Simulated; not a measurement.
# Band extrema and thermoelectric coefficients of MnHO2, part 3 of 4

How do electrons and holes move in MnHO2? Find the band edges, their curvature and the transport coefficients against doping.

DFT PBEsol+U, scalar-relativistic, plane waves, PAW.

So far, gap on the ground-state mesh (eV): step 2 (a first look on a coarse mesh) 0.765; step 3 (relaxing the structure) 0.754.

## Step 4: Tight relaxation

The runs that follow take small differences, which need a base closer to rest than an ordinary relaxation gives.

input.yaml reads:

```yaml
crystal:
  lattice:
    - [2.8510115917, -1.4532423986, 0.0195406193]
    - [2.8510115917, 1.4532423986, 0.0195406193]
    - [-1.4107563356, 0.0, 4.4561576482]
  atoms:
    - { symbol: Mn, position: [0.02271675, 0.02271675, 0.980573206], spin: 3.71 }
    - { symbol: H, position: [0.5185432828, 0.5185432828, 0.4585252578] }
    - { symbol: O, position: [0.4415122173, 0.4415122173, 0.2143356077] }
    - { symbol: O, position: [0.6101777499, 0.6101777499, 0.7617799284] }
kpoints:
  mp_grid: { grid: [10, 10, 6] }
hamiltonian:
  xc: pbesol
  hubbard: { sites: [{ species: Mn, l: d, u_eff: 3.9 }] }
scf:
  occupations: { method: gaussian, width: 0.02 }
output:
  forces: true
  stress: true
  eigenvalues: true
  populations: true
  write_density: true
  write_potential: true
  elf: true
  volumetric_format: npy
magnetization:
  spin_polarized: true
relax:
  adjacent_minimum: "off"
  f_tol: 0.001
  max_steps: 60
  cell: { stress_tol: 0.01 }
```

Command:

```sh
dft run input.yaml --threads 2 --pin off --max-ram 5120MiB --backend cpu --events-out ev --progress --plain --runs-dir out
```

Numbers of over 12 decimals in the logs are rounded to 6 here.

Output:

```text
[...]
Crystal: 4 atoms, lattice volume = 37.006 Å³
Basis set: ecut = 420 eV, 737 PW (Γ), exchange–correlation on 48×48×64 points (8 copies of the dense FFT grid, shifted against one another)
Bands: 20, of which v1, the nominal top of the filled ones, is band 14 counted from 1 (13 counted from 0)
Symmetry: 2 space group operations
[...]
k-points: 172 of 600 (time reversal used)
[...]
Starting moments: Σ|m| = 3.71 μB on 1 of 4 sites
[...]
SCF iter   1: F=—  HF=-5007.980631 eV  |F-HF|=—  |Δ(HF+E_count)|=         —  Δρ=1.47e-1 (↑1.47e-1 ↓1.15e-1)  dr2=2.72e1  dr2_m=2.57e-1  M=3.702 μB ∫|m|=3.744 μB  β_m=1.00  ethr=3.10e-3  ⟨swp⟩=5.1  Hψ=28195  notcnv=0
[...]
SCF iter  13: F=-5005.019367 eV  HF=-5005.019367 eV  |F-HF|=1.41e-8  |Δ(HF+E_count)|=   2.36e-8  Δρ=1.21e-5 (↑1.16e-5 ↓1.21e-5)  dr2=9.05e-9  dr2_m=4.46e-8  M=4.000 μB ∫|m|=4.190 μB  ethr=3.57e-10  ⟨swp⟩=9.3  Hψ=47976  notcnv=0
SCF 1 converged in 13 iterations: F = -5005.019367 eV  dr2 = 9.05e-9
[...]
relax step   1: F+E_penalty+E_count = -5005.01936672 eV  Δ(F+E_penalty+E_count) = +0.000e0 eV  max|allowed force component| = 3.022e-3 eV/Å  Δτ_max = 0.0000 Å  P = +0.001 GPa  Ω = 37.006 Å³  (13 SCF iters, dr2 threshold 1.00e-7 eV, accepted)
Crystal: 4 atoms, lattice volume = 37.005 Å³
[...]
SCF iter   6: F=-5005.019372 eV  HF=-5005.019372 eV  |F-HF|=1.27e-11  |Δ(HF+E_count)|=  5.05e-10  Δρ=9.16e-7 (↑9.16e-7 ↓5.45e-7)  dr2=1.62e-10  dr2_m=1.20e-10  M=4.000 μB ∫|m|=4.190 μB  ethr=4.23e-12  ⟨swp⟩=4.5  Hψ=33194  notcnv=0
SCF 2 converged in 6 iterations: F = -5005.019372 eV  dr2 = 1.62e-10
relax step   2: F+E_penalty+E_count = -5005.01937237 eV  Δ(F+E_penalty+E_count) = -5.649e-6 eV  max|allowed force component| = 1.362e-3 eV/Å  Δτ_max = 0.0001 Å  P = -0.001 GPa  Ω = 37.005 Å³  energy of the carried Pulay correction = +4.774e-6 eV  (6 SCF iters, dr2 threshold 1.26e-9 eV, accepted)
Crystal: 4 atoms, lattice volume = 37.004 Å³
[...]
SCF iter   6: F=-5005.019374 eV  HF=-5005.019374 eV  |F-HF|=1.18e-11  |Δ(HF+E_count)|=  7.19e-11  Δρ=2.75e-7 (↑2.75e-7 ↓2.26e-7)  dr2=6.48e-12  dr2_m=1.72e-11  M=4.000 μB ∫|m|=4.190 μB  ethr=1.00e-12  ⟨swp⟩=3.9  Hψ=31370  notcnv=0
SCF 3 converged in 6 iterations: F = -5005.019374 eV  dr2 = 6.48e-12
relax step   3: F+E_penalty+E_count = -5005.01937367 eV  Δ(F+E_penalty+E_count) = -1.303e-6 eV  max|allowed force component| = 6.142e-4 eV/Å  Δτ_max = 0.0001 Å  P = +0.000 GPa  Ω = 37.004 Å³  energy of the carried Pulay correction = +5.908e-6 eV  (6 SCF iters, dr2 threshold 1.16e-10 eV, accepted)
[...]
relax step   4: F+E_penalty+E_count = -5005.01936589 eV  Δ(F+E_penalty+E_count) = +7.780e-6 eV  max|allowed force component| = 6.385e-4 eV/Å  Δτ_max = 0.0000 Å  P = -0.000 GPa  Ω = 37.004 Å³  stress off target by 4.09e-2 GPa  SCF on the basis re-selected at this cell (its energy is not comparable with the rows above)  (7 SCF iters)
[...]
relax step   5: F+E_penalty+E_count = -5005.01934155 eV  Δ(F+E_penalty+E_count) = +2.435e-5 eV  max|allowed force component| = 1.405e-3 eV/Å  Δτ_max = 0.0003 Å  P = -0.004 GPa  Ω = 37.009 Å³  energy of the carried Pulay correction = -2.691e-5 eV  (6 SCF iters, dr2 threshold 4.18e-9 eV, accepted)
[...]
relax step   6: F+E_penalty+E_count = -5005.01934325 eV  Δ(F+E_penalty+E_count) = -1.707e-6 eV  max|allowed force component| = 6.897e-4 eV/Å  Δτ_max = 0.0002 Å  P = +0.002 GPa  Ω = 37.009 Å³  energy of the carried Pulay correction = -2.555e-5 eV  (7 SCF iters, dr2 threshold 1.23e-10 eV, accepted)
[...]
SCF iter   6: F=-5005.019365 eV  HF=-5005.019365 eV  |F-HF|=9.09e-13  |Δ(HF+E_count)|=  3.64e-12  Δρ=3.86e-8 (↑3.86e-8 ↓3.17e-8)  dr2=2.41e-13  dr2_m=2.61e-13  M=4.000 μB ∫|m|=4.190 μB  ethr=1.00e-12  ⟨swp⟩=4.0  Hψ=27186  notcnv=0
SCF 7 converged in 6 iterations: F = -5005.019365 eV  dr2 = 2.41e-13
relax step   7: F+E_penalty+E_count = -5005.01936497 eV  Δ(F+E_penalty+E_count) = -2.171e-5 eV  max|allowed force component| = 6.968e-4 eV/Å  Δτ_max = 0.0000 Å  P = +0.003 GPa  Ω = 37.009 Å³  stress off target by 5.49e-3 GPa  SCF on the basis re-selected at this cell (its energy is not comparable with the rows above)  (6 SCF iters)
[...]
SCF converged after 6 iterations
Magnetization: 4.0000 μB (16.0000 up, 12.0000 down)
Absolute magnetization: 4.1980 μB (∫|ρ↑−ρ↓|, with the PAW one-centre terms)
[...]
Per-site moments (μB) at R_I (Å): [(3.375379, 0.794226), (0.00612387, 0.451787), (-0.000839582, 0.451787), (-0.012103, 0.560270)]
Free energy (F): -5005.019365 eV
[...]
Internal energy: -5005.019365 eV  (E = F + TS)
E sigma→0 (E₀):  -5005.019365 eV
Fermi energy:    8.307541 eV
[...]
--- Forces (eV/Å), atoms counted from 1 ---
  atom   1  Mn     0.00007923     0.00000000     0.00028778
  atom   2  H      0.00043809     0.00000000     0.00022011
  atom   3  O     -0.00069676     0.00000000    -0.00013824
  atom   4  O      0.00017944     0.00000000    -0.00036975
  max |Σ_I F_I| component: 9.71e-8 eV/Å
--- Stress (GPa, compression-positive) ---
        0.003845       0.000000       0.002636
        0.000000       0.003470       0.000000
        0.002636       0.000000       0.001251
  P = ⅓ Tr σ = 0.0029 GPa (0.029 kbar)
--- Band table (eV; the first three rows and the last of 344) ---
  k-point 0 ↑: bands = [... 10 lower, 3.4334, 3.9299, 5.5799, 5.6410, 6.1370, 7.9295, 9.9259, 11.8640, ... 2 higher]
  k-point 1 ↑: bands = [... 10 lower, 3.4286, 3.6926, 5.6635, 5.7210, 5.9624, 7.8675, 9.8637, 12.2846, ... 2 higher]
  k-point 2 ↑: bands = [... 10 lower, 3.3255, 3.4206, 5.7313, 5.8336, 5.9364, 7.7204, 9.7328, 13.0373, ... 2 higher]
  k-point 171 ↓: bands = [... 10 lower, 5.1311, 5.2454, 10.5689, 11.4720, 11.6132, 12.1243, 12.1632, 16.4342, ... 2 higher]
Occupation matrices written to <dir>
--- Relaxed structure (5 steps of the walk, 5 accepted, 2 SCFs on fresh bases) ---
[...]
cell:  # Å, volume = 37.0087 Å³
    - [2.851620, -1.453184, 0.020470]
    - [2.851620, 1.453184, 0.020470]
    - [-1.409599, -1.7476717306166878e-19, 4.455300]
  atoms:
    - { symbol: Mn, position: [0.022709, 0.022709, 0.980538] }
    - { symbol: H, position: [0.518495, 0.518495, 0.458539] }
    - { symbol: O, position: [0.441461, 0.441461, 0.214347] }
    - { symbol: O, position: [0.610285, 0.610285, 0.761790] }
--- Löwdin populations: 4 sites ---
  site symbol       q [e]    m [muB]
     0     Mn     13.5667     3.9463
     1      H      0.6441     0.0079
     2      O      6.8068     0.0156
     3      O      6.8273     0.0027
  spilling = 0.005540 (of n_electrons = 28.000000)
```

Elapsed: 2.2 min, on 2 threads of Intel Xeon Platinum 8259CL at 2.50GHz (Skylake/Cascade Lake), shared host; peak memory 0.64 GiB; 4.2 min of CPU time.

Little changed from the start: no atom moved by 0.005 Å and no cell edge by 0.1 %.

Numbers from this step:

```
site moments                        : 3.375, 0.006124, -8.40e-4, -0.01210 μB
pressure                            : 0.002855 GPa
volume per atom                     : 9.252 Å³
gap by spin                         : 0.7568, 4.193 eV
gap on the ground-state mesh        : 0.7568 eV
direct gap on the ground-state mesh : 1.395 eV
```

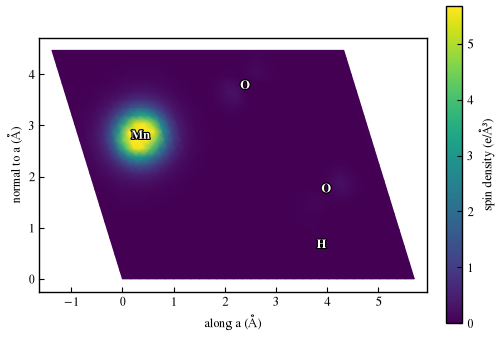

Spin density in the ac plane of the conventional cell at fractional y = 0.500, with atoms of Mn and H and O within 0.2 Å of it. The map starts off the cell's origin, so that atoms lie inside it.

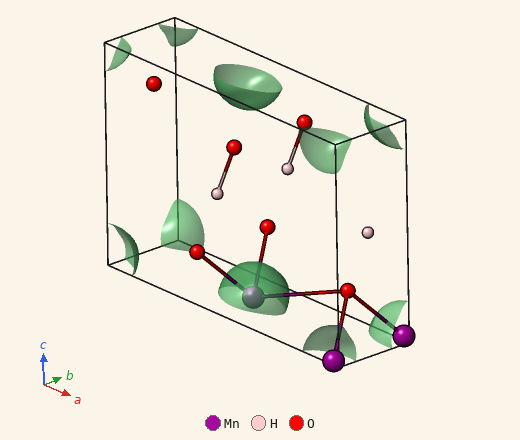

Surface of spin density = 0.57 e/Å³, which holds about 70 % of the integral of its size. Bonds to atoms that aren't drawn are left out.

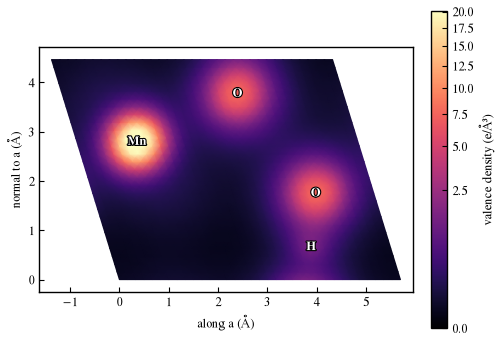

Valence density in the ac plane of the conventional cell at fractional y = 0.500, with atoms of Mn and H and O within 0.2 Å of it. It is the smooth field of the valence electrons, not physical close to the nuclei. The map starts off the cell's origin, so that atoms lie inside it. The colour scale is stretched toward low values.

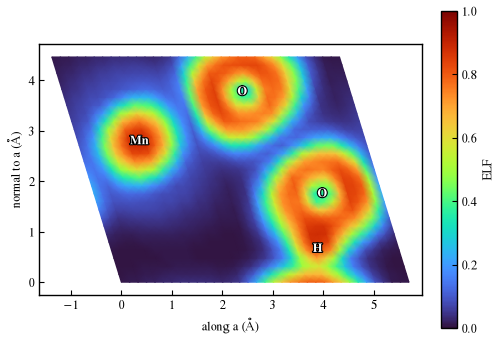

ELF in the ac plane of the conventional cell at fractional y = 0.500, with atoms of Mn and H and O within 0.2 Å of it. It is the smooth field of the valence electrons, not physical close to the nuclei. The map starts off the cell's origin, so that atoms lie inside it.

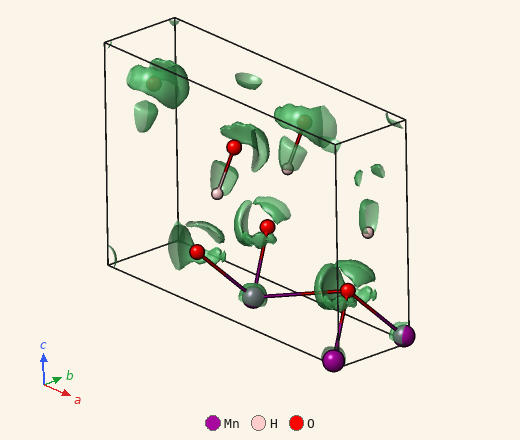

Surface of ELF = 0.81. Bonds to atoms that aren't drawn are left out.

## Step 5: Bands over the whole zone

Transport needs the bands over the whole zone. They are solved at fixed density on 12×12×8 points, with empty bands.

input.yaml reads:

```yaml
crystal:
  lattice:
    - [2.8516198333, -1.453183763, 0.0204700716]
    - [2.8516198333, 1.453183763, 0.0204700716]
    - [-1.4095986891, 0.0, 4.4553000489]
  atoms:
    - { symbol: Mn, position: [0.0227088956, 0.0227088956, 0.9805377429], spin: 3.71 }
    - { symbol: H, position: [0.5184950239, 0.5184950239, 0.4585392114] }
    - { symbol: O, position: [0.4414609605, 0.4414609605, 0.2143472627] }
    - { symbol: O, position: [0.61028512, 0.61028512, 0.7617897829] }
kpoints:
  mp_grid: { grid: [10, 10, 6] }
  band_path:
    path:
      - [[0.0, 0.0, 0.0], [-0.3210984, 0.3210984, 0.0]]
      - [[0.3210984, 0.6789016, 0.0], [0.5, 0.5, 0.0], [0.0, 0.0, 0.0], [0.5, 0.5, -0.5], [0.29551704, 0.70448296, -0.5]]
      - [[-0.29551704, 0.29551704, -0.5], [0.0, 0.0, -0.5], [0.0, 0.0, 0.0]]
      - [[0.0, 0.5, -0.5], [0.0, 0.0, 0.0], [0.0, 0.5, 0.0]]
    npoints: 8
hamiltonian:
  xc: pbesol
  hubbard: { sites: [{ species: Mn, l: d, u_eff: 3.9 }] }
scf:
  occupations: { method: gaussian, width: 0.01 }
  n_extra_bands: 10
output:
  eigenvalues: true
  populations: true
  boltztrap: { nscf_kmesh: [12, 12, 8] }
magnetization:
  spin_polarized: true
checkpoint:
  read: start.run
  write: ck
  compress: false
  write_wavefunctions: false
  write_every: 100000
```

Output:

```text
Warning: checkpoint.read: basis.xc_grid differs: saved 2, current 1 (points along each axis for each point of the dense box; where the key is left out runs that use forces, runs that use the stress, dielectric runs by a finite field, finite-displacement phonons, runs of phonons.displacement_patterns under a GGA or a meta-GGA, phonons by method: dfpt, dielectric runs by the response, runs on support functions, runs on [...]
[...]
Crystal: 4 atoms, lattice volume = 37.009 Å³
Basis set: ecut = 420 eV, 737 PW (Γ)
Bands: 24, of which v1, the nominal top of the filled ones, is band 14 counted from 1 (13 counted from 0)
Symmetry: 2 space group operations
[...]
k-points: 172 of 600 (time reversal used)
[...]
SCF iter   2: F=-5005.019379 eV  HF=-5005.019379 eV  |F-HF|=2.18e-11  |Δ(HF+E_count)|=   1.55e-9  Δρ=1.98e-7 (↑1.98e-7 ↓1.83e-7)  dr2=1.60e-11  dr2_m=3.63e-12  M=4.000 μB ∫|m|=4.190 μB  ethr=1.00e-12  ⟨swp⟩=4.5  Hψ=23931  notcnv=0
SCF 1 converged in 2 iterations: F = -5005.019379 eV  dr2 = 1.60e-11
[...]
NSCF: frozen V_eff on 76 k-points
[...]
SCF converged after 2 iterations
Magnetization: 4.0000 μB (16.0000 up, 12.0000 down)
Absolute magnetization: 4.1980 μB (∫|ρ↑−ρ↓|, with the PAW one-centre terms)
[...]
Per-site moments (μB) at R_I (Å): [(3.375380, 0.794226), (0.00612384, 0.451787), (-0.000839693, 0.451787), (-0.012103, 0.560270)]
Free energy (F): -5005.019379 eV
[...]
Internal energy: -5005.019379 eV  (E = F + TS)
E sigma→0 (E₀):  -5005.019379 eV
Fermi energy:    8.307851 eV
[...]
--- Band table (eV; the first three rows and the last of 344) ---
  k-point 0 ↑: bands = [... 10 lower, 3.4334, 3.9299, 5.5799, 5.6410, 6.1370, 7.9295, 9.9259, 11.8640, ... 6 higher]
  k-point 1 ↑: bands = [... 10 lower, 3.4286, 3.6926, 5.6635, 5.7210, 5.9624, 7.8675, 9.8637, 12.2846, ... 6 higher]
  k-point 2 ↑: bands = [... 10 lower, 3.3255, 3.4206, 5.7313, 5.8336, 5.9364, 7.7204, 9.7328, 13.0374, ... 6 higher]
  k-point 171 ↓: bands = [... 10 lower, 5.1311, 5.2454, 10.5689, 11.4720, 11.6132, 12.1244, 12.1632, 16.4343, ... 6 higher]
Occupation matrices written to <dir>
--- Löwdin populations: 4 sites ---
  site symbol       q [e]    m [muB]
     0     Mn     13.5667     3.9463
     1      H      0.6441     0.0079
     2      O      6.8068     0.0156
     3      O      6.8273     0.0027
  spilling = 0.005540 (of n_electrons = 28.000000)
```

The job ended after 37 s (2 threads; peak memory 0.65 GiB; 72 s of CPU time).

The electronic bands at the labelled points (eV, zero at the Fermi level of the run; # counts the bands kept):

```
     point  up #4  up #5  up #6  up #7  down #4  down #5  down #6  down #7
         Γ  -2.67  -2.17  -0.38   1.62    -2.60    -2.25     2.17     2.60
         C  -3.65  -2.64  -1.71   0.88    -3.61    -3.38     2.69     2.86
jump to C2  -3.65  -2.64  -1.71   0.88    -3.61    -3.38     2.69     2.86
        Y2  -3.44  -2.85  -2.31   1.57    -3.42    -2.91     2.03     3.19
         Γ  -2.67  -2.17  -0.38   1.62    -2.60    -2.25     2.17     2.60
        M2  -3.46  -3.08  -0.85   1.26    -3.18    -3.06     2.26     3.16
         D  -3.36  -2.95  -1.23   0.50    -3.63    -2.96     2.65     2.75
jump to D2  -3.36  -2.95  -1.23   0.50    -3.63    -2.96     2.65     2.75
         A  -2.39  -2.28  -0.67   1.36    -2.42    -2.17     2.36     2.65
         Γ  -2.67  -2.17  -0.38   1.62    -2.60    -2.25     2.17     2.60
jump to L2  -3.67  -3.03  -1.32   0.74    -3.60    -2.97     2.20     3.00
         Γ  -2.67  -2.17  -0.38   1.62    -2.60    -2.25     2.17     2.60
        V2  -3.54  -3.30  -0.85   1.02    -3.50    -3.24     2.31     3.04
```

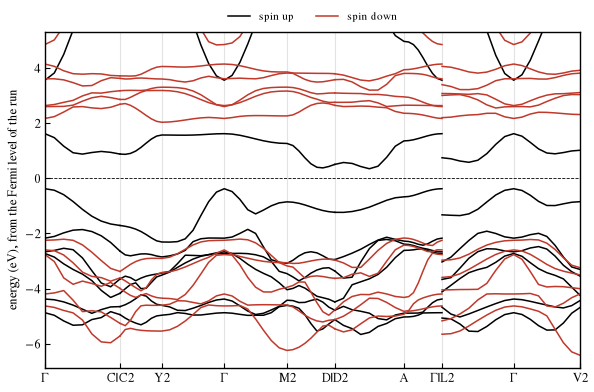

Electronic bands along the path; the two colours are the two spins.

No band crosses the Fermi level on this path.

## Step 6: Locating the extrema

An extremum need not lie on a mesh point. Small steps around each candidate give slope and curvature, and a Newton step moves towards the true extremum.

input.yaml, the sections that differ from step 5:

```yaml
kpoints:
  mp_grid: { grid: [10, 10, 6] }
output:
  eigenvalues: true
  populations: true
  eigenstates:
    kpoints:
      - [0.166666667, -0.166666667, -0.5]
      - [0.206580243, -0.12675309, -0.519729883]
      - [0.146326732, -0.146326732, -0.5]
      - [0.166953182, -0.166380151, -0.437640019]
      - [0.180507321, -0.124061, -0.513951134]
      - [0.209272333, -0.152826012, -0.513951134]
      - [0.195092424, -0.138240909, -0.469855968]
      - [0.19468723, -0.138646103, -0.5580463]
      [... 30 more points cut here ...]
# crystal, hamiltonian, scf, magnetization, checkpoint: as in step 5
```

Output:

```text
[...]
Crystal: 4 atoms, lattice volume = 37.009 Å³
Basis set: ecut = 420 eV, 737 PW (Γ)
Bands: 24, of which v1, the nominal top of the filled ones, is band 14 counted from 1 (13 counted from 0)
Symmetry: 2 space group operations
[...]
k-points: 172 of 600 (time reversal used)
[...]
SCF iter   2: F=-5005.019379 eV  HF=-5005.019379 eV  |F-HF|=2.18e-11  |Δ(HF+E_count)|=   1.55e-9  Δρ=1.98e-7 (↑1.98e-7 ↓1.83e-7)  dr2=1.60e-11  dr2_m=3.63e-12  M=4.000 μB ∫|m|=4.190 μB  ethr=1.00e-12  ⟨swp⟩=4.5  Hψ=23931  notcnv=0
SCF 1 converged in 2 iterations: F = -5005.019379 eV  dr2 = 1.60e-11
[...]
SCF converged after 2 iterations
Magnetization: 4.0000 μB (16.0000 up, 12.0000 down)
Absolute magnetization: 4.1980 μB (∫|ρ↑−ρ↓|, with the PAW one-centre terms)
[...]
Per-site moments (μB) at R_I (Å): [(3.375380, 0.794226), (0.00612384, 0.451787), (-0.000839693, 0.451787), (-0.012103, 0.560270)]
Free energy (F): -5005.019379 eV
[...]
Internal energy: -5005.019379 eV  (E = F + TS)
E sigma→0 (E₀):  -5005.019379 eV
Fermi energy:    8.307851 eV
[...]
--- Band table (eV; the first three rows and the last of 344) ---
  k-point 0 ↑: bands = [... 10 lower, 3.4334, 3.9299, 5.5799, 5.6410, 6.1370, 7.9295, 9.9259, 11.8640, ... 6 higher]
  k-point 1 ↑: bands = [... 10 lower, 3.4286, 3.6926, 5.6635, 5.7210, 5.9624, 7.8675, 9.8637, 12.2846, ... 6 higher]
  k-point 2 ↑: bands = [... 10 lower, 3.3255, 3.4206, 5.7313, 5.8336, 5.9364, 7.7204, 9.7328, 13.0374, ... 6 higher]
  k-point 171 ↓: bands = [... 10 lower, 5.1311, 5.2454, 10.5689, 11.4720, 11.6132, 12.1244, 12.1632, 16.4343, ... 6 higher]
Occupation matrices written to <dir>
--- Löwdin populations: 4 sites ---
  site symbol       q [e]    m [muB]
     0     Mn     13.5667     3.9463
     1      H      0.6441     0.0079
     2      O      6.8068     0.0156
     3      O      6.8273     0.0027
  spilling = 0.005540 (of n_electrons = 28.000000)
```

Elapsed: 14 s, on 2 threads; peak memory 0.65 GiB.

The cell carries a net spin moment of 4.00 μB and an absolute one of 4.20 μB.

## Step 7: Search between mesh points

input.yaml, the sections that differ from step 6:

```yaml
output:
  eigenvalues: true
  populations: true
  eigenstates:
    kpoints:
      - [0.136206917, -0.136206917, -0.5]
      - [0.149511443, -0.122902392, -0.506576628]
      - [0.129426939, -0.129426939, -0.5]
      - [0.136302422, -0.136111412, -0.47921334]
      - [0.140820469, -0.122005028, -0.504650378]
      - [0.150408806, -0.131593365, -0.504650378]
      - [0.14568217, -0.126731664, -0.489951989]
      - [0.145547105, -0.126866729, -0.519348767]
      [... 30 more points cut here ...]
# crystal, kpoints, hamiltonian, scf, magnetization, checkpoint: as in step 6
```

Output:

```text
[...]
Crystal: 4 atoms, lattice volume = 37.009 Å³
Basis set: ecut = 420 eV, 737 PW (Γ)
Bands: 24, of which v1, the nominal top of the filled ones, is band 14 counted from 1 (13 counted from 0)
Symmetry: 2 space group operations
[...]
k-points: 172 of 600 (time reversal used)
[...]
k-point 171 ↓: bands = [... 10 lower, 5.1311, 5.2454, 10.5689, 11.4720, 11.6132, 12.1244, 12.1632, 16.4343, ... 6 higher]
Occupation matrices written to <dir>
--- Löwdin populations: 4 sites ---
  site symbol       q [e]    m [muB]
     0     Mn     13.5667     3.9463
     1      H      0.6441     0.0079
     2      O      6.8068     0.0156
     3      O      6.8273     0.0027
  spilling = 0.005540 (of n_electrons = 28.000000)
[key lines of the parts left out:]
SCF converged after 2 iterations
Magnetization: 4.0000 μB (16.0000 up, 12.0000 down)
Free energy (F): -5005.019379 eV
Fermi energy:    8.307851 eV
```

Wall time 15 s (2 threads); peak memory 0.65 GiB; 28 s of CPU time.

The cell carries a net spin moment of 4.00 μB and an absolute one of 4.20 μB.

(Continued in part 4 of 4.)

[Launcher and loader lines and one remark on files are left out of these logs.]

[Logs are printed without paths, hosts, clocks, repeated set-up lines and the standing remarks that a program may print on its own settings, such as how far it seeks lower states.]

[Hosts, paths, dates, database ids (printed as entryN), source tags and the programs' standing remarks are cut or masked in the printed files.]
